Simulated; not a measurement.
Single-point calculation of Cr2O3 (part 1 of 2)

The run: single-point calculation of Cr2O3 (R-3c, 10 atoms in the cell). Method and program: DFT PBE+U, scalar-relativistic, plane waves, PAW, Ueff = 3.7 eV on Cr d, spin-polarised.

The structure derives from an entry of the Crystallography Open Database. Figures and captions count atoms from 1; the log counts them from 0 in places.

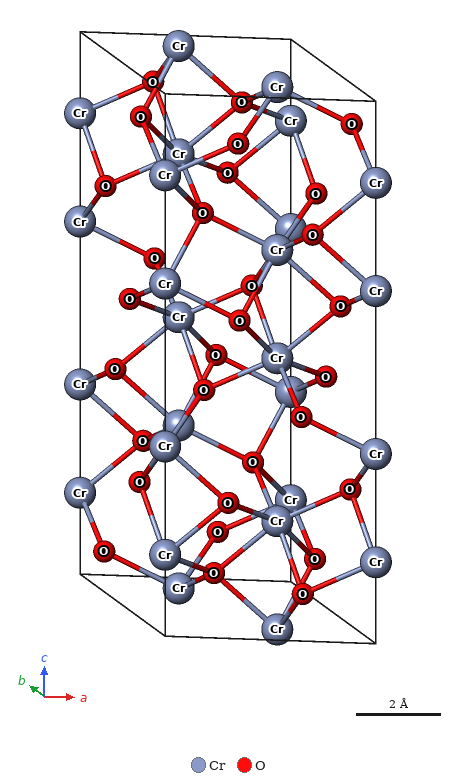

The structure as given in the input (ball-and-stick view of the cell 3 times as large as that of the calculation, set on its symmetry axes, seen at an oblique angle). Near neighbours in the crystal (not all of them lie inside the picture): Cr has 6 O at 2.00 to 2.04 Å; O has 4 Cr at 2.00 to 2.04 Å.

**The input**
```yaml
crystal:
  lattice:
    - [2.5351594774, 1.4636750067, 4.5613048301]
    - [-2.5351594774, 1.4636750067, 4.5613048301]
    - [0.0, -2.9273500134, 4.5613048301]
  atoms:
    - { symbol: Cr, position: [0.3497820318, 0.3497820318, 0.3497820318], spin: 3.0 }
    - { symbol: Cr, position: [0.1502179682, 0.1502179682, 0.1502179682], spin: -3.0 }
    - { symbol: Cr, position: [0.6502179682, 0.6502179682, 0.6502179682], spin: 3.0 }
    - { symbol: Cr, position: [0.8497820318, 0.8497820318, 0.8497820318], spin: -3.0 }
    - { symbol: O, position: [0.5500737889, 0.9499262111, 0.25] }
    - { symbol: O, position: [0.25, 0.5500737889, 0.9499262111] }
    - { symbol: O, position: [0.9499262111, 0.25, 0.5500737889] }
    - { symbol: O, position: [0.4499262111, 0.0500737889, 0.75] }
    - { symbol: O, position: [0.75, 0.4499262111, 0.0500737889] }
    - { symbol: O, position: [0.0500737889, 0.75, 0.4499262111] }
basis:
  ecutwfc: 420
  ecutrho_ratio: 4
kpoints:
  mp_grid: { grid: [4, 4, 4] }
hamiltonian:
  xc: pbe
  hubbard: { sites: [{ species: Cr, l: d, u_eff: 3.7 }] }
scf:
  occupations: { method: gaussian, width: 0.05 }
output:
  forces: true
  stress: true
  eigenvalues: true
  populations: true
  hubbard: { sites: [{ species: Cr, l: d }] }
magnetization:
  spin_polarized: true
```

Launch command:
```bash
dft run input.yaml --threads 8 --pin off --max-ram 22528MiB --backend cpu --events-out ev --progress --plain --runs-dir out
```

**What the program printed**
```
Cr: projections on atomic orbitals take those of the free atom [Ne] 3s2 3p6 3d5 4s1, of charge +0.00 (hamiltonian.pseudopotentials.projection_atoms); the dataset's partial waves leave at most 7.0e-7 of an orbital's norm unspanned inside its sphere
O: projections on atomic orbitals take those of the free atom [He] 2s2 2p4, of charge +0.00 (hamiltonian.pseudopotentials.projection_atoms); the dataset's partial waves leave at most 1.9e-8 of an orbital's norm unspanned inside its sphere
Engine: dft, x86_64-unknown-linux-gnu
Pseudopotentials: kind: paw
Pseudopotential: Cr, paw, valence charge 14, recommended cutoff 420 eV (normal), Cr.paw
Pseudopotential: O, paw, valence charge 6, recommended cutoff 420 eV (normal), O.paw
Functional definition: PBE
  parameter kappa = 0.804
  parameter beta = 0.06672455060314922
  exchange = pbe_x(kappa = kappa, mu = beta*pi^2/3)
  correlation = pbe_c(beta = beta)
Crystal: 10 atoms, lattice volume = 101.552 Å³
Basis set: ecut = 420 eV, 1971 PW (Γ), exchange–correlation on 80×80×80 points (8 copies of the dense FFT grid, shifted against one another)
Bands: 63, of which v1, the nominal top of the filled ones, is band 46 counted from 1 (45 counted from 0)
Symmetry: 6 space group operations
Space group: R-3 (ITA 148), of the structure as read, at distance tolerance 4.7e-5 Å
Magnetic group: BNS 167.107 (UNI 1337), of the structure as read, at distance tolerance 4.7e-5 Å
k-points: 14 of 64
Non-local potential: Cr, projectors of the file, l = 0: 3, l = 1: 2, l = 2: 3, l = 3: 1
Non-local potential: O, projectors of the file, l = 0: 2, l = 1: 2, l = 2: 1
PAW form: soft (Blöchl's): semilocal exchange-correlation on the pseudo side does not see the compensation charge
PAW one-centre angular grid: Cr, 590 points (default); XC on 64 Gauss nodes
PAW one-centre angular grid: O, 110 points (default); XC on 64 Gauss nodes
Initial density: superposition of atomic densities (chi_scale 0.1, normalization cell, long waves kept (reshape's long-wave potential 0.00 eV rms))
Starting moments: Σ|m| = 12 μB on 4 of 10 sites
Starting magnetic order: altermagnet, g-wave, bulk spin-momentum locking; spin-degenerate planes through Γ normal to [0 1 -1], [1 -1 0], [1 0 -1] of the run's lattice
Initial wavefunctions: pseudopotential atomic-orbital guess
Functional: x = pbe(κ = 0.804, μ = 0.2195149727645171), c = pbe(β = 0.06672455060314922)
iter 1 solved again at ethr=1.90e-3 eV; its pass at ethr=3.10e-3 eV (dr2=1.75e0 eV) is discarded
SCF iter   1: F=—  HF=-16905.029795 eV  |F-HF|=—  |Δ(HF+E_count)|=         —  Δρ=4.37e-2 (↑4.37e-2 ↓4.37e-2)  dr2=1.74e0  dr2_m=1.02e0  M=0.000 μB ∫|m|=13.263 μB  β_m=1.00  ethr=1.90e-3  ⟨swp⟩=3.0  Hψ=7344  notcnv=0
preconditioner: auto → Resta (q_TF=auto, 2.684 Å⁻¹)  ε∞=7.7  [insulator: Δε(μ)=1.291 eV  Ē_g=11.019 eV  σ=0.050 eV  W_gap=1.00  n_scr=26 (ndim 8)  ℏωp=28.5 eV  f_vac=0.000  D(μ)=0.00/eV (n_scr^D=0)  ε∞_Penn≈7.7]
spin=Collinear: Resta preconditioning applied to the charge; magnetization (m = ρ↑ − ρ↓) channel mixes plain (no charge-response kernel on spin).
SCF iter   2: F=—  HF=-16908.631213 eV  |F-HF|=—  |Δ(HF+E_count)|=    3.60e0  Δρ=2.29e-2 (↑2.29e-2 ↓2.29e-2)  dr2=1.12e0  dr2_m=2.60e-2  M=0.000 μB ∫|m|=13.293 μB  β_m=0.30  ethr=1.90e-3  ⟨swp⟩=2.0  Hψ=3466  notcnv=0  defer=26
SCF iter   3: F=—  HF=-16910.287828 eV  |F-HF|=—  |Δ(HF+E_count)|=    1.66e0  Δρ=1.98e-2 (↑1.98e-2 ↓1.98e-2)  dr2=1.19e0  dr2_m=1.19e-2  M=0.000 μB ∫|m|=13.342 μB  β_m=1.00  ethr=1.22e-3  ⟨swp⟩=2.1  Hψ=2952  notcnv=0  defer=364
SCF iter   4: F=—  HF=-16910.783609 eV  |F-HF|=—  |Δ(HF+E_count)|=   4.96e-1  Δρ=7.72e-3 (↑7.72e-3 ↓7.72e-3)  dr2=9.10e-2  dr2_m=8.62e-3  M=0.000 μB ∫|m|=13.090 μB  β_m=0.30  ethr=1.22e-3  ⟨swp⟩=2.0  Hψ=2114  notcnv=0  defer=364
SCF iter   5: F=—  HF=-16911.187201 eV  |F-HF|=—  |Δ(HF+E_count)|=   4.04e-1  Δρ=6.02e-3 (↑6.02e-3 ↓6.02e-3)  dr2=5.42e-2  dr2_m=2.03e-2  M=0.000 μB ∫|m|=12.909 μB  β_m=0.30  ethr=9.90e-5  ⟨swp⟩=2.0  Hψ=2352  notcnv=0  defer=364
SCF iter   6: F=—  HF=-16911.431230 eV  |F-HF|=—  |Δ(HF+E_count)|=   2.44e-1  Δρ=5.77e-3 (↑5.77e-3 ↓5.77e-3)  dr2=4.95e-2  dr2_m=1.97e-2  M=0.000 μB ∫|m|=12.795 μB  β_m=0.30  ethr=5.89e-5  ⟨swp⟩=1.9  Hψ=2020  notcnv=0  defer=364
SCF iter   7: F=—  HF=-16911.561124 eV  |F-HF|=—  |Δ(HF+E_count)|=   1.30e-1  Δρ=3.63e-3 (↑3.63e-3 ↓3.63e-3)  dr2=2.27e-3  dr2_m=1.15e-2  M=0.000 μB ∫|m|=12.734 μB  β_m=0.30  ethr=5.38e-5  ⟨swp⟩=2.7  Hψ=3188  notcnv=0  defer=364
SCF iter   8: F=—  HF=-16911.632928 eV  |F-HF|=—  |Δ(HF+E_count)|=   7.18e-2  Δρ=3.49e-3 (↑3.49e-3 ↓3.49e-3)  dr2=2.30e-4  dr2_m=1.12e-2  M=0.000 μB ∫|m|=12.654 μB  β_m=0.30  ethr=2.47e-6  ⟨swp⟩=1.9  Hψ=2242  notcnv=0  defer=364
SCF iter   9: F=—  HF=-16911.675871 eV  |F-HF|=—  |Δ(HF+E_count)|=   4.29e-2  Δρ=3.40e-3 (↑3.40e-3 ↓3.40e-3)  dr2=2.22e-3  dr2_m=1.02e-2  M=0.000 μB ∫|m|=12.586 μB  β_m=0.30  ethr=2.50e-7  ⟨swp⟩=2.1  Hψ=2676  notcnv=0  defer=364
SCF iter  10: F=—  HF=-16911.701826 eV  |F-HF|=—  |Δ(HF+E_count)|=   2.60e-2  Δρ=3.16e-3 (↑3.16e-3 ↓3.16e-3)  dr2=4.08e-3  dr2_m=8.37e-3  M=0.000 μB ∫|m|=12.531 μB  β_m=0.30  ethr=2.50e-7  ⟨swp⟩=2.2  Hψ=2434  notcnv=0  defer=364
SCF iter  11: F=—  HF=-16911.716998 eV  |F-HF|=—  |Δ(HF+E_count)|=   1.52e-2  Δρ=2.70e-3 (↑2.70e-3 ↓2.70e-3)  dr2=2.69e-3  dr2_m=6.21e-3  M=0.000 μB ∫|m|=12.489 μB  β_m=0.30  ethr=2.50e-7  ⟨swp⟩=2.0  Hψ=2576  notcnv=0  defer=364
SCF iter  12: F=—  HF=-16911.726122 eV  |F-HF|=—  |Δ(HF+E_count)|=   9.12e-3  Δρ=2.30e-3 (↑2.30e-3 ↓2.30e-3)  dr2=1.79e-3  dr2_m=4.54e-3  M=0.000 μB ∫|m|=12.453 μB  β_m=0.30  ethr=2.50e-7  ⟨swp⟩=2.0  Hψ=2408  notcnv=0  defer=364
SCF iter  13: F=—  HF=-16911.731426 eV  |F-HF|=—  |Δ(HF+E_count)|=   5.30e-3  Δρ=1.79e-3 (↑1.78e-3 ↓1.79e-3)  dr2=5.21e-6  dr2_m=2.96e-3  M=0.000 μB ∫|m|=12.428 μB  β_m=0.30  ethr=2.50e-7  ⟨swp⟩=2.1  Hψ=2690  notcnv=0  defer=364
SCF iter  14: F=—  HF=-16911.734885 eV  |F-HF|=—  |Δ(HF+E_count)|=   3.46e-3  Δρ=1.58e-3 (↑1.58e-3 ↓1.58e-3)  dr2=1.95e-4  dr2_m=2.28e-3  M=0.000 μB ∫|m|=12.403 μB  β_m=0.30  ethr=5.67e-9  ⟨swp⟩=2.1  Hψ=3094  notcnv=0  defer=364
Mixer restart at iter 14: flushing history
spin-set hold released at iteration 14 (site moments contracting): the magnetisation degrees of freedom join the quasi-Newton model from the next iteration; the mixer history was flushed
SCF iter  15: F=—  HF=-16911.737069 eV  |F-HF|=—  |Δ(HF+E_count)|=   2.18e-3  Δρ=1.33e-3 (↑1.33e-3 ↓1.33e-3)  dr2=1.05e-4  dr2_m=1.62e-3  M=0.000 μB ∫|m|=12.383 μB  β_m=0.51  ethr=5.67e-9  ⟨swp⟩=3.0  Hψ=2996  notcnv=0  defer=364
SCF iter  16: F=—  HF=-16911.740837 eV  |F-HF|=—  |Δ(HF+E_count)|=   3.77e-3  Δρ=4.26e-4 (↑4.26e-4 ↓4.26e-4)  dr2=5.28e-5  dr2_m=1.59e-4  M=0.000 μB ∫|m|=12.316 μB  β_m=0.70  ethr=5.67e-9  ⟨swp⟩=3.4  Hψ=3576  notcnv=0  defer=364
SCF iter  17: F=—  HF=-16911.741043 eV  |F-HF|=—  |Δ(HF+E_count)|=   2.07e-4  Δρ=1.47e-4 (↑1.47e-4 ↓1.47e-4)  dr2=6.88e-5  dr2_m=6.89e-7  M=0.000 μB ∫|m|=12.294 μB  β_m=0.62  ethr=5.67e-9  ⟨swp⟩=3.1  Hψ=3388  notcnv=0  defer=364
SCF iter  18: F=—  HF=-16911.741038 eV  |F-HF|=—  |Δ(HF+E_count)|=   5.79e-6  Δρ=1.90e-5 (↑1.90e-5 ↓1.90e-5)  dr2=4.40e-7  dr2_m=2.01e-7  M=0.000 μB ∫|m|=12.295 μB  β_m=0.81  ethr=5.67e-9  ⟨swp⟩=2.1  Hψ=2744  notcnv=0  defer=364
SCF iter  19: F=—  HF=-16911.741038 eV  |F-HF|=—  |Δ(HF+E_count)|=   7.85e-7  Δρ=6.98e-6 (↑6.98e-6 ↓6.98e-6)  dr2=1.56e-7  dr2_m=6.39e-9  M=0.000 μB ∫|m|=12.294 μB  β_m=0.90  ethr=4.79e-10  ⟨swp⟩=2.0  Hψ=2240  notcnv=0  defer=364
SCF iter  20: F=-16911.741038 eV  HF=-16911.741038 eV  |F-HF|=2.31e-9  |Δ(HF+E_count)|=   3.47e-8  Δρ=2.04e-6 (↑2.04e-6 ↓2.04e-6)  dr2=8.55e-9  dr2_m=9.93e-10  M=0.000 μB ∫|m|=12.294 μB  ethr=1.09e-10  ⟨swp⟩=10.1  Hψ=7411  notcnv=0
SCF 1 converged in 20 iterations: F = -16911.741038 eV  dr2 = 8.55e-9
  greatest PAW one-centre occupation: 1.000 electrons in one spin orbital (limit 2), on the Cr atom at site 3 (counted from 0), in its partial waves of l = 0
```

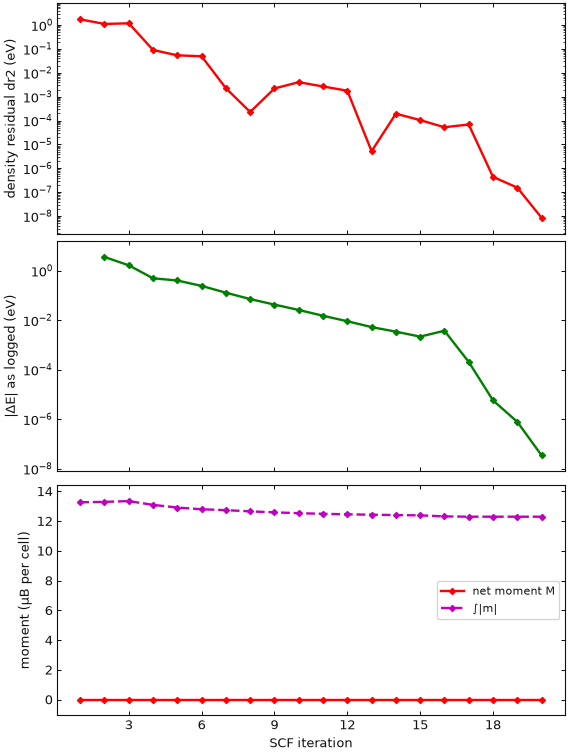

Convergence of the self-consistent field: density residual dr2, size of the energy change and magnetic moment against the SCF iteration. The residual falls unevenly and jumps up by a factor of two or more 2 times on the way down. The net moment stays at 0.0 μB per cell.

```
WARN: an SCF from antiferromagnetic starting moments (-3.00, 3.00, 3.00, -3.00, 0.00, 0.00, 0.00, 0.00, 0.00, 0.00 Bohr magnetons, atom by atom) was not made, by what the run has read of turns of its moments that order reads lower: the deck asks for what bars it, or types moments that do (magnetization.spin_polarized, in the input reference, names some of the keys), or the run goes by scf.lower_state_search: light, the default, which as a rule tries one only behind a close that has lost an order of both signs, or on which an open d or half-filled 4f shell of a PAW file has lost a moment that was set nearer to Hund's than to what is left; or, under a Hubbard U, one that names an f shell that the input leaves bare beside given moments, or a larger moment for a shell of low spin that is given one. standard, with a start from the atoms, tries one behind each close (in a relaxation, ahead of its steps or at their end). To set out from that order, type those moments (crystal.atoms[].spin; where shells were raised to Hund's moment, beside crystal.symmetry.detect: false) under scf.lower_state_search: light. The bands of the close that named these starting moments, or of the one ahead of a search that led to it (under cold or Methfessel-Paxton smearing those of the Gaussian ahead of it) read a cost of -189.48 meV for the turn to them, carried on from a small turn (-189.48 by the pairs of d shells alone)
SCF converged after 20 iterations
Magnetization: 0.0000 μB (46.0000 up, 46.0000 down)
Absolute magnetization: 12.3114 μB (∫|ρ↑−ρ↓|, with the PAW one-centre terms)
Spin contamination: 6.0241 ħ² per cell (⟨S²⟩ above its minimum at these occupations)
Per-site moments (μB) at R_I (Å): [(2.444706375627096, 0.8257815379094634), (-2.4447063952559143, 0.8257815379094634), (2.444706375627097, 0.8257815379094634), (-2.4447063952559156, 0.8257815379094636), (2.466731166292521e-9, 0.8257815379094636), (2.466731187044246e-9, 0.8257815379094636), (2.4667312540658866e-9, 0.8257815379094634), (2.4667314478321907e-9, 0.8257815379094634), (2.4667312384527665e-9, 0.8257815379094636), (2.4667312413590953e-9, 0.8257815379094634)]
Free energy (F): -16911.741038 eV
Harris-Foulkes:  -16911.741038 eV  (|F-HF|=2.31e-9)
Internal energy: -16911.741038 eV  (E = F + TS)
E sigma→0 (E₀):  -16911.741038 eV
Fermi energy:    11.872967 eV
```

Time and hardware: the PBE+U single point behind this (10 atoms in its input) took 2.8 s of wall time on 8 threads of Intel Xeon 6975P-C (Granite Rapids), with a peak memory of 0.78 GiB. The host was shared with other jobs. The program was a development build.
